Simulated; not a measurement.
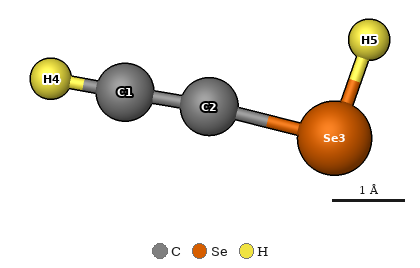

**Figure 1.** The structure as given in the input (ball-and-stick view, seen on its broad side; atoms are numbered from 1 in the order of the input).

# Single-point calculation of C2H2Se

- system: C2H2Se
- method: RKS PBE-D4/def2-TZVPP

The geometry is a minimum found at another level. The geometry comes from this level: PBE0-D4/def2-TZVP.

## Input file
```yaml
crystal:
  periodic: [false, false, false]
  atoms:
    - {symbol: C, position_ang: [-0.908655, -0.932434, 0.088260]}
    - {symbol: C, position_ang: [0.036123, -0.190549, 0.156150]}
    - {symbol: Se, position_ang: [1.523193, 0.844335, 0.356489]}
    - {symbol: H, position_ang: [-1.749717, -1.581422, 0.019238]}
    - {symbol: H, position_ang: [1.099056, 1.860081, -0.620137]}
basis:
  gaussian: {orbitals: def2-TZVPP}
hamiltonian: {xc: pbe, dispersion: d4}
```

Machine: 2 threads of Arm Neoverse V2, 23 GiB of memory available, shared host.

Command:
```bash
dft run in.yaml --threads 2 --pin off --events-out ev --progress --plain --max-ram 4352MiB
```

## The program's output
```
Functional definition: PBE
  name "PBE"
  cite "Perdew, Burke & Ernzerhof, Phys. Rev. Lett. 77, 3865 (1996) doi:10.1103/PhysRevLett.77.3865"
  parent pbe
  parameter kappa = 0.804
  parameter beta = 0.06672455060314922
  exchange = pbe_x(kappa = kappa, mu = beta*pi^2/3)
  correlation = pbe_c(beta = beta)
865 factors; their error is unknown
mean field evaluation 1: about -67430.2506 eV, gradient 7.0e1 eV
mean field evaluation 2: about -67333.7502 eV, gradient 1.6e2 eV
mean field evaluation 4: about -67441.2574 eV, gradient 1.6e1 eV
mean field evaluation 8: about -67442.0783 eV, gradient 2.1e-1 eV
mean field evaluation 16: about -67442.0431 eV, gradient 6.8e-5 eV
mean field -67442.04307511 eV, -2478.4493691514 hartree, gradient 8.0e-5 eV, S^2 0.000000; 0 other end points of the search recorded, 0 dependent functions left out
reference -67442.04310751 eV, -2478.4493703422 hartree; 24, 24 occupied and 114, 114 virtual orbitals, 865 factors
Total energy: -67442.12913156 eV, -2478.4525316679 hartree
```

## Results in brief

- outcome: converged
- total energy: −67442.1291 eV
- mean-field energy: −67442.0431 eV
- dispersion energy: −0.0860 eV
- SCF solution under orbital rotations: stable
- wall time: 0.95 s (CPU time 1.7 s)
- peak memory: 0.14 GiB
